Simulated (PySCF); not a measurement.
# GeHF2 (SMILES [F][GeH][F]): USVWN5/ccECP-cc-pVTZ (core potential)

Aim: the vertical ionisation energy of GeHF2 at USVWN5/ccECP-cc-pVTZ (core potential), from 2 runs. The job is set up through a Python script.

Program for the calculation: PySCF 2.14.0.

### Step 1. The molecule

The species is GeHF2 (4 atoms), meant as a doublet with charge 0. SMILES: `[F][GeH][F]`. Geometry: relaxed at PBE0-D4/def2-TZVP.

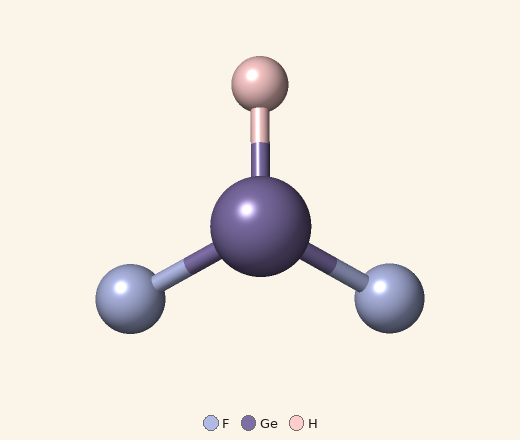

Viewed from a chosen angle; fluorine light blue, germanium purple, hydrogen pink.

### Step 2. A single-point energy at USVWN5/ccECP-cc-pVTZ (core potential)

Contents of input.xyz:

```xyz
4

F     -0.250300    -0.050400     1.551900
Ge     0.499400    -0.086500    -0.009500
F     -0.446800    -1.234800    -0.896800
H      0.253200     1.311400    -0.665800
```

Contents of calc.py:

```python
from pyscf import gto, dft

mol = gto.M(
    atom='input.xyz',
    spin=1,
    verbose=3,
    max_memory=1860,
    charge=0,
    ecp={'F': 'ccecp', 'Ge': 'ccecp', 'H': 'ccecp'},
    basis='ccecp-cc-pvtz',
)

mf = dft.UKS(mol)
mf.xc = 'svwn'
mf.grids.level = 4
mf.conv_tol = 1e-10
mf.kernel()
if not mf.converged:
    mf = mf.newton().run(mf.mo_coeff, mf.mo_occ)

etot = mf.e_tot
print('E(%s) = %.9f' % ('SVWN5', etot))
```

Launch:

```
$ OMP_NUM_THREADS=1 python calc.py
```

The log of the run:

```text
converged SCF energy = -52.8572290089666  <S^2> = 0.75138934  2S+1 = 2.0013889
E(SVWN5) = -52.857229009
```

It took 11 s on 1 thread of Arm Neoverse V2, shared host; peak memory 0.35 GiB.

### Step 3. The singlet cation at the same level

Contents of run.py:

```python
from pyscf import gto, dft

molecule = gto.M(
    atom='''
F     -0.472998    -0.095242     2.932666
Ge     0.943729    -0.163461    -0.017952
F     -0.844330    -2.333434    -1.694706
H      0.478479     2.478187    -1.258180
''',
    charge=1,
    max_memory=1860,
    verbose=4,
    basis='ccecp-cc-pvtz',
    ecp='ccecp',
    unit='bohr',
)

ks = dft.RKS(molecule)
ks.xc = 'svwn'
ks.grids.level = 4
ks.conv_tol = 1e-10
ks.kernel()
if not ks.converged:
    ks = ks.newton().run(ks.mo_coeff, ks.mo_occ)

energy = ks.e_tot
print(f'total energy: {energy:.8f} hartree')
```

Launch:

```
$ OMP_NUM_THREADS=1 python run.py
```

The log of the run:

```text
PySCF version 2.14.0

[INPUT] num. atoms = 4
[INPUT] num. electrons = 18
[INPUT] charge = 1
[INPUT] spin (= nelec alpha-beta = 2S) = 0
[INPUT] symmetry False subgroup None
[INPUT] Mole.unit = bohr
[INPUT] Symbol           X                Y                Z      unit          X                Y                Z       unit  Magmom
[INPUT]  1 F     -0.250299762411  -0.050399895922   1.551900014440 AA   -0.472998000000  -0.095242000000   2.932666000000 Bohr   0.0
[INPUT]  2 Ge     0.499399880084  -0.086499836074  -0.009499789290 AA    0.943729000000  -0.163461000000  -0.017952000000 Bohr   0.0
[INPUT]  3 F     -0.446800194496  -1.234800095986  -0.896799794409 AA   -0.844330000000  -2.333434000000  -1.694706000000 Bohr   0.0
[INPUT]  4 H      0.253200182704   1.311400084798  -0.665800183235 AA    0.478479000000   2.478187000000  -1.258180000000 Bohr   0.0

nuclear repulsion = 30.7618798170239
number of shells = 33
number of NR pGTOs = 212
number of NR cGTOs = 101
basis = ccecp-cc-pvtz
ecp = ccecp

******** <class 'pyscf.dft.rks.RKS'> ********
method = RKS
initial guess = minao
damping factor = 0
level_shift factor = 0
DIIS = <class 'pyscf.scf.diis.CDIIS'>
diis_start_cycle = 1
diis_space = 8
diis_damp = 0
SCF conv_tol = 1e-10
SCF conv_tol_grad = None
SCF max_cycles = 50
direct_scf = True
direct_scf_tol = 1e-13
XC library pyscf.dft.libxc version 7.0.0
    S. Lehtola, C. Steigemann, M. J.T. Oliveira, and M. A.L. Marques.,  SoftwareX 7, 1–5 (2018)
XC functionals = svwn
    P. A. M. Dirac.,  Math. Proc. Cambridge Philos. Soc. 26, 376 (1930)
    F. Bloch.,  Z. Phys. 57, 545 (1929)
    S. H. Vosko, L. Wilk, and M. Nusair.,  Can. J. Phys. 58, 1200 (1980)
radial grids:
    Treutler-Ahlrichs [JCP 102, 346 (1995); DOI:10.1063/1.469408] (M4) radial grids

becke partition: Becke, JCP 88, 2547 (1988); DOI:10.1063/1.454033
pruning grids: <function nwchem_prune>
grids dens level: 4
symmetrized grids: False
atomic radii adjust function: <function treutler_atomic_radii_adjust>
small_rho_cutoff = 0
Set gradient conv threshold to 1e-05
Initial guess from minao.
tot grids = 103568
init E= -52.639741676202
  HOMO = -0.388110966423743  LUMO = -0.205555215548078  gap/eV = 4.96760
cycle= 1 E= -52.3743869255314  delta_E= 0.265  |g|=  0.7  |ddm|= 3.18
  HOMO = -0.470166211476365  LUMO = -0.463030083916165  gap/eV = 0.19418
cycle= 2 E= -50.9051166673519  delta_E= 1.47  |g|= 2.71  |ddm|= 4.64
  HOMO = -0.624367935136707  LUMO = -0.500735944991322  gap/eV = 3.36420
cycle= 3 E= -52.4910759100785  delta_E= -1.59  |g|= 0.0923  |ddm|= 3.58
  HOMO = -0.604542568345467  LUMO = -0.493763344612188  gap/eV = 3.01446
cycle= 4 E= -52.4916545436235  delta_E= -0.000579  |g|= 0.0772  |ddm|= 0.359
  HOMO = -0.610620320238626  LUMO = -0.49681904909668  gap/eV = 3.09669
cycle= 5 E= -52.4933694278684  delta_E= -0.00171  |g|= 0.0231  |ddm|= 0.204
  HOMO = -0.611793189915469  LUMO = -0.496212471597611  gap/eV = 3.14511
cycle= 6 E= -52.4935387747793  delta_E= -0.000169  |g|= 0.00881  |ddm|= 0.0572
  HOMO = -0.612082940824578  LUMO = -0.495961329637935  gap/eV = 3.15983
cycle= 7 E= -52.4935450000322  delta_E= -6.23e-06  |g|= 0.00795  |ddm|= 0.0173
  HOMO = -0.61224778960135  LUMO = -0.495848490790495  gap/eV = 3.16739
cycle= 8 E= -52.4935571107812  delta_E= -1.21e-05  |g|= 0.000443  |ddm|= 0.0107
  HOMO = -0.612208520982358  LUMO = -0.495839539572019  gap/eV = 3.16656
cycle= 9 E= -52.4935571766397  delta_E= -6.59e-08  |g|= 4.86e-05  |ddm|= 0.00104
  HOMO = -0.61221029030684  LUMO = -0.495837338480705  gap/eV = 3.16667
cycle= 10 E= -52.4935571772189  delta_E= -5.79e-10  |g|= 5.59e-06  |ddm|= 7.95e-05
  HOMO = -0.612210370826072  LUMO = -0.495837491256393  gap/eV = 3.16667
cycle= 11 E= -52.4935571772241  delta_E= -5.29e-12  |g|= 6.81e-07  |ddm|= 6.77e-06
  HOMO = -0.612210390968229  LUMO = -0.495837456074617  gap/eV = 3.16667
Extra cycle  E= -52.4935571772238  delta_E= 3.27e-13  |g|= 1.02e-06  |ddm|= 5.12e-06
converged SCF energy = -52.4935571772238
total energy: -52.49355718 hartree
```

Run time: 6.9 s. Hardware: 1 thread of Arm Neoverse V2, shared host; peak memory 0.34 GiB.

### Step 4. Summary of results

Level: USVWN5/ccECP-cc-pVTZ (core potential).

| quantity | value |
| --- | --- |
| doublet GeHF2: total energy | -52.85723 Eh |
| doublet GeHF2: dipole moment | 2.42 D |
| doublet GeHF2: HOMO energy (highest over α and β) | -6.22 eV |
| doublet GeHF2: LUMO energy (lowest over α and β) | -4.91 eV |
| doublet GeHF2: ⟨S²⟩ | 0.751 |
| singlet cation: total energy | -52.49356 Eh |
| singlet cation: HOMO energy | -16.66 eV |
| singlet cation: LUMO energy | -13.49 eV |
| singlet cation: HOMO–LUMO gap | 3.17 eV |
| vertical ionisation energy (to the singlet cation) | 9.896 eV |

In words: Removing an electron at fixed nuclei costs 9.90 eV (955 kJ/mol). Only the singlet of the ionised species was computed; a triplet could lie lower.
